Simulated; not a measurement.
## Sensitivity of the G0W0 gap of CsSnBr3 (Pm-3m)

A base run on CsSnBr3 (Pm-3m), then changed inputs.

Method: G0W0 on PBE, plane waves, PAW.

### 1. The structure

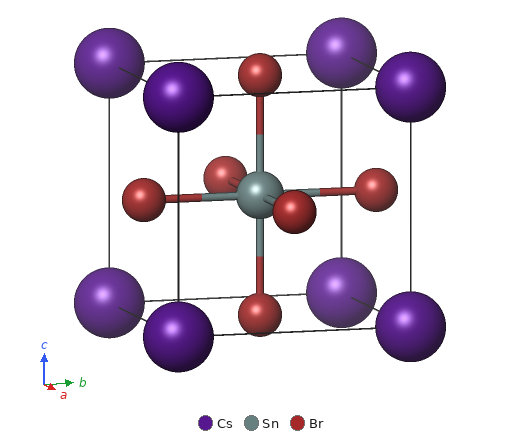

Start, viewed slightly off an axis; caesium purple, tin teal, bromine red. Some periodic images of atoms are drawn too.

The cell and positions are those that the Materials Project relaxed with its own functionals (PBE, PBE+U or r2SCAN), kept fixed. Spin-orbit coupling is left out unless a step names it. The default PAW set here is soft_2. Its files were made with PBE.

### 2. The base run: 2×2×2 mesh, 507 empty bands, screening to 108 eV

Now the one-shot GW correction: screening in the RPA, then the self-energy of the levels asked for.

input.yaml reads:

```yaml
crystal:
  lattice:
    - [5.83900561, 0.0, 0.0]
    - [0.0, 5.83900561, 0.0]
    - [0.0, 0.0, 5.83900561]
  atoms:
    - { symbol: Cs, position: [0.0, 0.0, 0.0] }
    - { symbol: Sn, position: [0.5, 0.5, 0.5] }
    - { symbol: Br, position: [0.5, 0.0, 0.5] }
    - { symbol: Br, position: [0.5, 0.5, 0.0] }
    - { symbol: Br, position: [0.0, 0.5, 0.5] }
kpoints:
  mp_grid: { grid: [2, 2, 2] }
hamiltonian:
  xc: pbe
scf:
  occupations: { method: fixed }
gw:
  n_empty_bands: 507
  ecut_chi: 108
  qp_bands: [v2, c2]
  qp_kpoints: band_edges
  screening: { model: contour_deformation }
```

Launch:

```bash
> dft run input.yaml --threads 3 --pin off --max-ram 92160MiB --backend cuda --events-out ev --progress --plain --runs-dir out --devices 1 --max-vram 13GiB  # rebuilt from the run's record
```

Numbers of over 12 decimals in the logs are rounded to 6 here.

What it wrote:

```text
GPUs: using 1 of 1 available (devices: 1).
Engine: dft, x86_64-unknown-linux-gnu
Pseudopotentials: kind: paw
Pseudopotential: Cs, paw, valence charge 9, recommended cutoff 420 eV (normal), Cs.paw
Pseudopotential: Sn, paw, valence charge 14, recommended cutoff 420 eV (normal), Sn.paw
Pseudopotential: Br, paw, valence charge 7, recommended cutoff 420 eV (normal), Br.paw
Functional definition: PBE
  parameter kappa = 0.804
  parameter beta = 0.066725
  exchange = pbe_x(kappa = kappa, mu = beta*pi^2/3)
  correlation = pbe_c(beta = beta)
concurrent solve slots: 2 of 3 are kept, ahead of what memory takes: no pass of the eigensolver takes more rounds on 2
device memory: the entry about to start is reckoned to put 1.3 GiB on a device that reports 45.8 GiB free (of which the cap on the GPU budget leaves the run 13.0 GiB)
GPU FFT provider: cuFFT
GPU libraries: cuBLAS 13.8.2, cuFFT 12.4.0, cuSOLVER 12.3.4
Crystal: 5 atoms, lattice volume = 199.075 Å³
Basis set: ecut = 420 eV, 3887 PW (Γ)
Bands: 27, of which v1, the nominal top of the filled ones, is band 22 counted from 1 (21 counted from 0)
Symmetry: 48 space group operations
Space group: Pm-3m (ITA 221), of the structure as read, at distance tolerance 5.8e-5 Å
k-points: 4 of 8
Non-local potential: Cs, projectors of the file, l = 0: 3, l = 1: 2, l = 2: 2, l = 3: 2
Non-local potential: Sn, projectors of the file, l = 0: 2, l = 1: 2, l = 2: 2, l = 3: 2
Non-local potential: Br, projectors of the file, l = 0: 2, l = 1: 2, l = 2: 2
PAW form: soft (Blöchl's): semilocal exchange-correlation on the pseudo side does not see the compensation charge
PAW one-centre angular grid: Cs, 194 points (default); XC on 64 Gauss nodes
PAW one-centre angular grid: Sn, 590 points (default); XC on 64 Gauss nodes
PAW one-centre angular grid: Br, 110 points (default); XC on 64 Gauss nodes
Initial density: superposition of atomic densities (neutral atoms: chi_scale 0, normalization atom), corrected by the library's trained network
Initial wavefunctions: pseudopotential atomic-orbital guess
GPU buffer pool allocated for 64000 grid points (all kernels)
GPU transforms: local potential and band sums: pruned to the plane-wave sphere, on 40×40×40
Functional: x = pbe(κ = 0.804, μ = 0.219515), c = pbe(β = 0.066725)
SCF iter   1: F=—  HF=-20049.931921 eV  |F-HF|=—  |Δ(HF+E_count)|=         —  Δρ=5.43e-3  dr2=8.54e-2  ethr=1.77e-3  ⟨swp⟩=5.8  Hψ=455  notcnv=0  defer=10
preconditioner: auto → Resta (q_TF=auto, 2.121 Å⁻¹)  ε∞=3.7  [insulator: Δε(μ)=0.518 eV  Ē_g=8.169 eV  n_scr=26 (ndim 8)  ℏωp=13.4 eV  f_vac=0.047  ε∞_Penn≈3.7]
SCF iter   2: F=—  HF=-20049.912298 eV  |F-HF|=—  |Δ(HF+E_count)|=   1.96e-2  Δρ=2.66e-3  dr2=2.01e-2  ethr=1.94e-4  ⟨swp⟩=2.0  Hψ=159  notcnv=0  defer=10
[...]
NSCF: frozen V_eff on 4 k-points
G₀W₀ screening: q 1/4
[... further progress lines ...]
SCF converged after 7 iterations
Free energy (F): -20049.907329 eV
Harris-Foulkes:  -20049.907329 eV  (|F-HF|=2.61e-8)
Internal energy: -20049.907329 eV  (E = F + TS)
E sigma→0 (E₀):  -20049.907329 eV
Fermi energy:    4.531513 eV
--- Per-component energies (eV) ---
  E_band       = -288.235919
  E_kinetic    = 729.044218
  E_local      = -2535.693294  (includes V_loc(G=0)·N_el)
  E_nonlocal   = 207.768850
  E_hartree    = 1123.175727
  E_xc         = -1352.980868
  E_vxc        = -535.580785  (∫ρ·V_xc dr)
  E_paw        = -15936.412185  (= ΣΔE_a)
  E_vpaw       = -400.126522  (= ΣTr[D̂ρ^β])
  E_aug_tail   = -0.000002  (compensation charges beyond the density's cutoff)
  E_ewald      = -2284.809775
  E_smearing   = -0.000000  (= −TS)
  E_closure    = 0.000000  (closes the sum)
  Σ components = -20049.907329   (vs F -20049.907329, Δ=0.00e0)
--- Band table (eV) ---
  k-point 0: bands = [... 18 lower, 1.6064, 1.7387, 1.7387, 1.7387, 6.8117, 7.8553, 7.8553, 8.4846, ... 1 higher]
  k-point 1: bands = [... 18 lower, 1.4704, 1.6205, 1.6205, 2.5727, 5.9526, 8.2552, 8.8638, 8.8638, ... 1 higher]
  k-point 2: bands = [... 18 lower, 1.3463, 1.3463, 2.0969, 3.5726, 5.4995, 5.4995, 8.4477, 8.9583, ... 1 higher]
  k-point 3: bands = [... 18 lower, 2.1095, 2.1095, 2.1095, 4.5315, 4.9726, 4.9726, 4.9726, 8.2901, ... 1 higher]
--- G₀W₀: contour deformation, 8 samples at zero and on the imaginary axis and 1 off it, 8 q-points, 507 empty bands' worth ---
  eigenvalues of the whole cell's RPA ε∞ on this k-mesh (on a slab, of 1 + 4πα/V) = 160.2475, 160.2475, 160.2475; static W/v taken at q = 0 is 0.006240
  bands read: the sum over 529 bands ends inside a degenerate multiplet in 3 slots, whose members it reads at an even weight; the widest, k=0: bands 529 to 531 (counted from 1) at 1/3 each
  gw.qp_kpoints: band_edges: 4 of 4 stored k-points solved, in 1 pass; an edge of the gap read off the rows below is read off those points alone
    ik  band        ε_KS         Σx   Σc(E_QP)       V_xc       Z   E_QP_lin       E_QP  E_QP is
     0    21      1.7387   -19.2961     3.0638   -15.4435  0.7055     0.9094     0.9499  root
     0    22      1.7387   -19.2961     3.0638   -15.4435  0.7055     0.9094     0.9499  root
     0    23      6.8117    -3.6852    -3.6939    -7.2850  0.7771     6.7179     6.7176  root
     0    24      7.8553    -3.3913    -3.6829    -7.0871  0.7761     7.8683     7.8682  root
     1    21      1.6205   -18.9934     3.1161   -15.0625  0.7037     0.7600     0.8057  root
     1    22      2.5727   -19.1947     2.1517   -16.4457  0.7171     1.9557     1.9754  root
     1    23      5.9526    -8.5957    -4.0851   -12.9044  0.7334     6.1784     6.1761  root
     1    24      8.2552    -4.6934    -3.8005    -8.5579  0.7681     8.3194     8.3192  root
[...]
3    21      2.1095   -19.6317     3.0390   -15.7897  0.7099     1.2643     1.3065  root
     3    22      4.5315   -19.0362     1.2678   -17.3135  0.7318     4.0677     4.0765  root
     3    23      4.9726    -7.5022    -3.8901   -11.5379  0.7450     5.1190     5.1182  root
     3    24      4.9726    -7.5022    -3.8901   -11.5379  0.7450     5.1190     5.1182  root
```

Wall time 8.7 s (1 × NVIDIA H100 80GB HBM3 (shared by 6 runs) with 3 threads of AMD EPYC 7R13 (Zen 3), shared host); peak memory 1.5 GiB.

This step gave:

| Quantity | Value |
| --- | --- |
| bands summed | 529 |
| RPA ε∞ on this mesh (eigenvalues) | 160.2, 160.2, 160.2 |
| plane waves in the screening matrix | 485 |
| q-points in the mesh | 8 |
| G0W0 gap on the mesh | 1.042 eV |
| k of the valence top | -0.5, -0.5, -0.5 |
| k of the conduction bottom | -0.5, -0.5, -0.5 |
| starting gap on the mesh | 0.4411 eV |
| Z at the valence top | 0.7318 |
| Z at the conduction bottom | 0.7450 |
| least direct G0W0 gap on the computed points | 1.042 eV |

The gap on the mesh goes from 0.44 eV to 1.04 eV, a correction of +0.60 eV. Between the two edge states, bare exchange in place of the xc potential would open the gap by 5.76 eV, and correlation takes back 5.16 eV.

### 3. Variant: larger pair-density box

input.yaml: that of step 2 with these lines changed.

```diff
@@ -18,4 +18,4 @@
 gw:
-  n_empty_bands: 507
-  ecut_chi: 108
+  n_empty_bands: 452
+  ecut_chi: 100
   qp_bands: [v2, c2]
@@ -23 +23,2 @@
   screening: { model: contour_deformation }
+  ecutfock_ratio: 2
```

What it wrote:

```text
GPUs: using 1 of 1 available (devices: 1).
[...]
GPU FFT provider: cuFFT
GPU libraries: cuBLAS 13.8.2, cuFFT 12.4.0, cuSOLVER 12.3.4
Crystal: 5 atoms, lattice volume = 199.075 Å³
Basis set: ecut = 420 eV, 3887 PW (Γ)
Bands: 27, of which v1, the nominal top of the filled ones, is band 22 counted from 1 (21 counted from 0)
[... 1 set-up line as in the run before ...]
[...]
k-points: 4 of 8
[...]
GPU buffer pool allocated for 64000 grid points (all kernels)
[...]
SCF iter   1: F=—  HF=-20049.931921 eV  |F-HF|=—  |Δ(HF+E_count)|=         —  Δρ=5.43e-3  dr2=8.54e-2  ethr=1.77e-3  ⟨swp⟩=5.8  Hψ=455  notcnv=0  defer=10
[...]
SCF iter   7: F=-20049.907329 eV  HF=-20049.907329 eV  |F-HF|=2.61e-8  |Δ(HF+E_count)|=   4.06e-7  Δρ=2.61e-6  dr2=1.74e-8  ethr=2.27e-10  ⟨swp⟩=11.2  Hψ=482  notcnv=0
SCF 1 converged in 7 iterations: F = -20049.907329 eV  dr2 = 1.74e-8
[...]
NSCF: frozen V_eff on 4 k-points
[...]
G₀W₀ screening: q 1/4
[... further progress lines ...]
SCF converged after 7 iterations
Free energy (F): -20049.907329 eV
[...]
Internal energy: -20049.907329 eV  (E = F + TS)
E sigma→0 (E₀):  -20049.907329 eV
Fermi energy:    4.531513 eV
[...]
--- Band table (eV) ---
  k-point 0: bands = [... 18 lower, 1.6064, 1.7387, 1.7387, 1.7387, 6.8117, 7.8553, 7.8553, 8.4846, ... 1 higher]
  k-point 1: bands = [... 18 lower, 1.4704, 1.6205, 1.6205, 2.5727, 5.9526, 8.2552, 8.8638, 8.8638, ... 1 higher]
  k-point 2: bands = [... 18 lower, 1.3463, 1.3463, 2.0969, 3.5726, 5.4995, 5.4995, 8.4477, 8.9583, ... 1 higher]
  k-point 3: bands = [... 18 lower, 2.1095, 2.1095, 2.1095, 4.5315, 4.9726, 4.9726, 4.9726, 8.2901, ... 1 higher]
[...]
0    21      1.7387   -19.2961     3.0895   -15.4435  0.7058     0.9385     0.9756  root
     0    22      1.7387   -19.2961     3.0895   -15.4435  0.7058     0.9385     0.9756  root
     0    23      6.8117    -3.6852    -3.6852    -7.2850  0.7771     6.7265     6.7261  root
     0    24      7.8553    -3.3913    -3.6734    -7.0871  0.7761     7.8777     7.8777  root
     1    21      1.6205   -18.9934     3.1407   -15.0625  0.7040     0.7880     0.8303  root
     1    22      2.5727   -19.1947     2.1808   -16.4457  0.7174     1.9871     2.0046  root
     1    23      5.9526    -8.5957    -4.0635   -12.9044  0.7336     6.2005     6.1977  root
     1    24      8.2552    -4.6934    -3.7878    -8.5579  0.7682     8.3321     8.3319  root
[...]
3    21      2.1095   -19.6317     3.0658   -15.7897  0.7101     1.2946     1.3333  root
     3    22      4.5315   -19.0362     1.3017   -17.3135  0.7321     4.1027     4.1104  root
     3    23      4.9726    -7.5022    -3.8721   -11.5379  0.7451     5.1373     5.1362  root
     3    24      4.9726    -7.5022    -3.8721   -11.5379  0.7451     5.1373     5.1362  root
```

Wall time 5.8 s (1 × NVIDIA H100 80GB HBM3 (shared by 6 runs) with 3 threads); peak memory 1.4 GiB; 5.9 s of CPU time.

The G0W0 gap on the mesh is 1.026 eV.

Against the base:

```csv
setting,base,variant
empty bands,507,452
screening cutoff (eV),108,100
ecutfock ratio,-,2
```

```
                                    quantity  variant   base
                    starting gap on the mesh    0.441  0.441
                        G0W0 gap on the mesh    1.026  1.042
least direct G0W0 gap on the computed points    1.026  1.042
                        Z at the valence top    0.732  0.732
                  Z at the conduction bottom    0.745  0.745
```

### 4. Variant: wider window of levels

input.yaml: that of step 3 with these lines changed.

```diff
@@ -20,5 +20,4 @@
   ecut_chi: 100
-  qp_bands: [v2, c2]
-  qp_kpoints: band_edges
+  qp_bands: [v6, c6]
+  qp_kpoints: [[0, 0, 0]]
   screening: { model: contour_deformation }
-  ecutfock_ratio: 2
```

What it wrote:

```text
GPUs: using 1 of 1 available (devices: 1).
[...]
GPU FFT provider: cuFFT
GPU libraries: cuBLAS 13.8.2, cuFFT 12.4.0, cuSOLVER 12.3.4
Crystal: 5 atoms, lattice volume = 199.075 Å³
Basis set: ecut = 420 eV, 3887 PW (Γ)
Bands: 27, of which v1, the nominal top of the filled ones, is band 22 counted from 1 (21 counted from 0)
[... 1 set-up line as in the run before ...]
[...]
k-points: 4 of 8
[...]
GPU buffer pool allocated for 64000 grid points (all kernels)
[...]
SCF iter   1: F=—  HF=-20049.931921 eV  |F-HF|=—  |Δ(HF+E_count)|=         —  Δρ=5.43e-3  dr2=8.54e-2  ethr=1.77e-3  ⟨swp⟩=5.8  Hψ=455  notcnv=0  defer=10
[...]
SCF iter   7: F=-20049.907329 eV  HF=-20049.907329 eV  |F-HF|=2.61e-8  |Δ(HF+E_count)|=   4.06e-7  Δρ=2.61e-6  dr2=1.74e-8  ethr=2.27e-10  ⟨swp⟩=11.2  Hψ=482  notcnv=0
SCF 1 converged in 7 iterations: F = -20049.907329 eV  dr2 = 1.74e-8
[...]
G₀W₀ screening: q 1/4
[... further progress lines ...]
SCF converged after 7 iterations
Free energy (F): -20049.907329 eV
[...]
Internal energy: -20049.907329 eV  (E = F + TS)
E sigma→0 (E₀):  -20049.907329 eV
Fermi energy:    4.531513 eV
[...]
--- Band table (eV) ---
  k-point 0: bands = [... 18 lower, 1.6064, 1.7387, 1.7387, 1.7387, 6.8117, 7.8553, 7.8553, 8.4846, ... 1 higher]
  k-point 1: bands = [... 18 lower, 1.4704, 1.6205, 1.6205, 2.5727, 5.9526, 8.2552, 8.8638, 8.8638, ... 1 higher]
  k-point 2: bands = [... 18 lower, 1.3463, 1.3463, 2.0969, 3.5726, 5.4995, 5.4995, 8.4477, 8.9583, ... 1 higher]
  k-point 3: bands = [... 18 lower, 2.1095, 2.1095, 2.1095, 4.5315, 4.9726, 4.9726, 4.9726, 8.2901, ... 1 higher]
[...]
0    17      1.6064   -19.0277     3.2144   -14.9903  0.7042     0.7355     0.7834  root
     0    18      1.6064   -19.0277     3.2144   -14.9903  0.7042     0.7355     0.7834  root
     0    19      1.6064   -19.0277     3.2144   -14.9903  0.7042     0.7355     0.7834  root
     0    20      1.7387   -19.2961     3.0895   -15.4435  0.7058     0.9385     0.9756  root
     0    21      1.7387   -19.2961     3.0895   -15.4435  0.7058     0.9385     0.9756  root
     0    22      1.7387   -19.2961     3.0895   -15.4435  0.7058     0.9385     0.9756  root
     0    23      6.8117    -3.6852    -3.6852    -7.2850  0.7771     6.7265     6.7261  root
     0    24      7.8553    -3.3913    -3.6734    -7.0871  0.7761     7.8777     7.8777  root
     0    25      7.8553    -3.3913    -3.6734    -7.0871  0.7761     7.8777     7.8777  root
     0    26      8.4846    -4.1297    -3.9170    -8.1764  0.7643     8.6150     8.6143  root
     0    27      8.4846    -4.1297    -3.9170    -8.1764  0.7643     8.6150     8.6143  root
     0    28      8.4846    -4.1297    -3.9170    -8.1764  0.7643     8.6150     8.6143  root
```

Wall time 7.3 s (1 × NVIDIA H100 80GB HBM3 (shared by 6 runs) with 3 threads); peak memory 1.3 GiB.

Absolute levels on the run's own zero. QP, by row:

```csv
k index,band,KS (eV),Sigma_x (eV),Sigma_c (eV),Vxc (eV),Z,QP linearised (eV),QP (eV),source,doubts
0,17,1.606,-19.03,3.214,-14.99,0.7042,0.7355,0.7834,root,
0,18,1.606,-19.03,3.214,-14.99,0.7042,0.7355,0.7834,root,
0,19,1.606,-19.03,3.214,-14.99,0.7042,0.7355,0.7834,root,
0,20,1.739,-19.3,3.09,-15.44,0.7058,0.9385,0.9756,root,
0,21,1.739,-19.3,3.09,-15.44,0.7058,0.9385,0.9756,root,
0,22,1.739,-19.3,3.09,-15.44,0.7058,0.9385,0.9756,root,
0,23,6.812,-3.685,-3.685,-7.285,0.7771,6.726,6.726,root,
0,24,7.855,-3.391,-3.673,-7.087,0.7761,7.878,7.878,root,
0,25,7.855,-3.391,-3.673,-7.087,0.7761,7.878,7.878,root,
0,26,8.485,-4.13,-3.917,-8.176,0.7643,8.615,8.614,root,
0,27,8.485,-4.13,-3.917,-8.176,0.7643,8.615,8.614,root,
0,28,8.485,-4.13,-3.917,-8.176,0.7643,8.615,8.614,root,
```

Against the base:

```csv
setting,base,variant
empty bands,507,452
screening cutoff (eV),108,100
levels asked,v2 to c2,v6 to c6
points asked,band edges,"[[0, 0, 0]]"
```

### 5. What came out

| Quantity | Value |
| --- | --- |
| base | 1.04 eV, 8.7 s |
| larger pair-density box | 1.03 eV, 5.8 s |
| wider window of levels | direct gap at the listed points 5.75 eV, 7.3 s |

**Reading.** Larger pair-density box: the gap moves by −0.02 eV. The variant differs from the base in empty bands, screening cutoff and ecutfock ratio together, so the change can't be laid to one of them. Wider window of levels: only the listed points were computed; the least direct gap there is 5.75 eV, with empty bands, screening cutoff, levels asked and points asked changed against the base. All runs here use a coarse mesh and modest cutoffs; they test settings and are not final values. The 2×2×2 mesh is coarse for this cell (its supercell is 12 Å along the shortest edge). The RPA ε∞ on it, from the PBE start, is 160.25; such meshes misread the long-range screening, most where the gap is narrow. This is the ideal cubic cell; many perovskites, halides above all, are cubic only on average, and local tilts or off-centring can widen the gap. On this mesh the RPA ε∞ passes 90, more than nearly any semiconductor shows; a coarse mesh does this where one point with a narrow direct gap carries much weight. The screening is then too strong, and the G0W0 gap should not be taken as the material's. The many-body steps are scalar-relativistic: spin-orbit coupling is not in them.

[Paths, hosts, dates, memory and timing lines, banners, echoed tables and standing remarks are left out of the program output.]

[Logs are printed without paths, hosts, clocks, repeated set-up lines and the standing remarks that a program may print on its own settings, such as how far it seeks lower states.]

[Runs of the session that timed out or met a known fault of the program may be left out.]

[Cells called generated may have been cut or substituted from an entry of the Crystallography Open Database or the Materials Project.]

[Hosts, paths, dates, database ids (printed as entryN), source tags and the programs' standing remarks are cut or masked in the printed files.]
